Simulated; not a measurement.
**RPA@PBE/aug-cc-pVTZ run of H2S (hydrogen sulfide)**

Aim: the energy change on altering one bond length of H2S (hydrogen sulfide) at RPA@PBE/aug-cc-pVTZ, from 2 runs. 

The results are computed with an electronic-structure code.

34 further runs of the same task are left out: 34 set aside as unsound or not needed.

**What is known from experiment.**

For the gas, Raman spectroscopy puts the symmetric stretch ν₁ at 2602 cm⁻¹ at room temperature, in a natural fluid inclusion that also holds CH₄, CO₂ and N₂ [3]. Infrared absorption of H₂S diluted in SF₆ has its characteristic peak at 2625 cm⁻¹ [2]. The first is assigned to ν₁ but lies roughly 10 cm⁻¹ below the value of the isolated molecule, as expected for a dense gas mixture. The second is a maximum within the rotational structure, not a band origin, and does not separate the symmetric from the antisymmetric stretch.

In ice at 10 K, H₂S formed from SO₂ and H atoms absorbs at 2559 cm⁻¹ [1]. A small band at 1860 cm⁻¹ in the deuterium experiment is assigned to the D–S stretch of solid D₂S [1]. Both belong to molecules with neighbours, which lower the stretching frequency, so the gas values suit a free-molecule calculation better. Harmonic S–H frequencies should be expected roughly 4% above the measured fundamentals.

Photofragment excitation of jet-cooled H₂S in argon gives a single rovibronic line, 0₀₀–1₁₀ (upper–lower), at 71877.7 cm⁻¹, and a feature dominated by 1₁₀–0₀₀ at 71916.5 cm⁻¹ [4]. The rotationless band origin lies between them. These lines test energy differences between specific levels, not a vertical excitation energy.

Sources

[1] "Chemical pathways of SO2 with hydrogen atoms on interstellar ice analogues" (2024, arXiv:2411.09129)
[2] "Electrochemical and Infrared Absorption Spectroscopy Detection of SF6 Decomposition Products" (2017, doi:10.3390/s17112627)
[3] "Phase transitions in natural C-O-H-N-S fluid inclusions - implications for gas mixtures and the behavior of solid H2S at low temperatures" (2021, doi:10.1038/s41467-021-27269-6)
[4] "Rotational and nuclear-spin level dependent photodissociation dynamics of H2S" (2021, doi:10.1038/s41467-021-24782-6)

This is context; the session makes no direct comparison.

## (1) Starting point

H2S has 3 atoms, charge 0, and is taken as a singlet. As SMILES, `S`. The shape is that of a PBE0-D4/def2-TZVP optimisation.

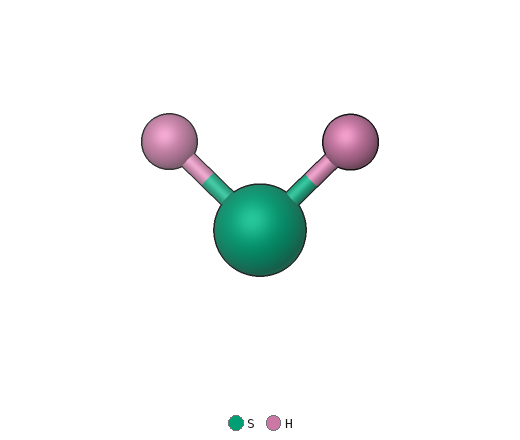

The structure, seen from a chosen angle (sulfur teal, hydrogen pink).

## (2) The energy at RPA@PBE/aug-cc-pVTZ

File molecule.yaml:

```yaml
crystal:
  periodic: [false, false, false]
  atoms:
    - {symbol: S, position_ang: [0.495500, -0.280600, 0.243900]}
    - {symbol: H, position_ang: [0.097900, 0.997700, 0.162400]}
    - {symbol: H, position_ang: [-0.593400, -0.717100, -0.406300]}
basis:
  gaussian:
    orbitals: aug-cc-pVTZ
hamiltonian:
  xc: pbe
correlation:
  method: rpa
  frozen_orbitals: {H: 0, S: 5}
accuracy: high
```

Launch:

```
dft run molecule.yaml --threads 1 --pin off --max-ram 3480MiB --events-out events.jsonl --progress --plain --runs-dir runs
```

Standard output:

```text
Warning: RAYON_NUM_THREADS=1 ignored (pool sized by the plan → 1); use --threads N
Functional definition: PBE
  name "PBE"
  parameter kappa = 0.804
  parameter beta = 0.06672455060314922
  exchange = pbe_x(kappa = kappa, mu = beta*pi^2/3)
  correlation = pbe_c(beta = beta)
1402 factors; integrals over basis functions are off by at most 3.5e-9 eV
mean field evaluation 1: about -10862.8411 eV, gradient 1.6e1 eV
mean field evaluation 2: about -10862.8391 eV, gradient 1.6e1 eV
mean field evaluation 4: about -10863.6741 eV, gradient 1.7e0 eV
mean field evaluation 8: about -10863.6824 eV, gradient 3.7e-3 eV
mean field evaluation 16: about -10863.6824 eV, gradient 7.6e-8 eV
mean field -10863.68243034 eV, -399.2329656464 hartree, gradient 2.0e-8 eV, S^2 0.000000; 0 other end points of the search recorded, 0 dependent functions left out
5 core orbitals not correlated: weight in the atoms' cores, before any rotation towards them, 1.000 or more for the frozen orbitals, at most 0.000 for the correlated occupied ones
reference -10849.26519366 eV, -398.7031419710 hartree; 4, 4 occupied and 87, 87 virtual orbitals, 1402 factors
Total energy: -10858.82597076 eV, -399.0544940488 hartree
```

It took 3.9 s on 1 thread of Arm Neoverse V2, shared host; peak memory 0.22 GiB.

## (3) The distorted shape, same level

File in.yaml:

```yaml
basis:
  gaussian: {orbitals: aug-cc-pVTZ}
crystal:
  periodic: [false, false, false]
  atoms:
    - symbol: S
      position_ang: [0.822132, -0.149665, 0.438938]
    - symbol: H
      position_ang: [0.424532, 1.128635, 0.357438]
    - symbol: H
      position_ang: [-0.593400, -0.717100, -0.406300]
hamiltonian: {xc: pbe}
correlation: {method: rpa, frozen_orbitals: {H: 0, S: 5}}
accuracy: high
```

Launch:

```
dft run in.yaml --threads 1 --pin off --max-ram 3480MiB --events-out events.jsonl --progress --plain --runs-dir runs
```

Standard output, cut to the lines that bear on the results:

```text
Warning: RAYON_NUM_THREADS=1 ignored (pool sized by the plan → 1); use --threads N
[... 6 set-up lines as earlier in the session ...]
1413 factors; integrals over basis functions are off by at most 3.5e-9 eV
mean field evaluation 1: about -10861.9147 eV, gradient 1.5e1 eV
mean field evaluation 2: about -10861.9122 eV, gradient 1.5e1 eV
mean field evaluation 4: about -10862.5779 eV, gradient 4.3e0 eV
mean field evaluation 8: about -10862.6533 eV, gradient 1.8e-2 eV
mean field evaluation 16: about -10862.6533 eV, gradient 7.8e-8 eV
mean field -10862.65331571 eV, -399.1951463813 hartree, gradient 7.9e-8 eV, S^2 0.000000; 0 other end points of the search recorded, 0 dependent functions left out
5 core orbitals not correlated: weight in the atoms' cores, before any rotation towards them, 1.000 or more for the frozen orbitals, at most 0.000 for the correlated occupied ones
reference -10847.86602624 eV, -398.6517235167 hartree; 4, 4 occupied and 87, 87 virtual orbitals, 1413 factors
Total energy: -10857.74530088 eV, -399.0147801634 hartree
```

Run time: 3.9 s. Hardware: 1 thread of Arm Neoverse V2, shared host; peak memory 0.23 GiB.

## (4) Summary of results

Level: RPA@PBE/aug-cc-pVTZ, 5 core orbitals frozen.

| quantity | value |
| --- | --- |
| first shape: total energy | -399.05449 Eh |
| first shape: RPA correlation energy (valence) | -351.4 mEh |
| distorted shape: total energy | -399.01478 Eh |
| distorted shape: RPA correlation energy (valence) | -363.1 mEh |
| energy change with the S1–H3 bond stretched from 1.341 to 1.744 Å | 1.081 eV |

What this shows: With the S1–H3 bond stretched from 1.341 to 1.744 Å the energy rises by 1.08 eV (104 kJ/mol). The first shape isn't relaxed at this level, so the change isn't measured from a minimum.
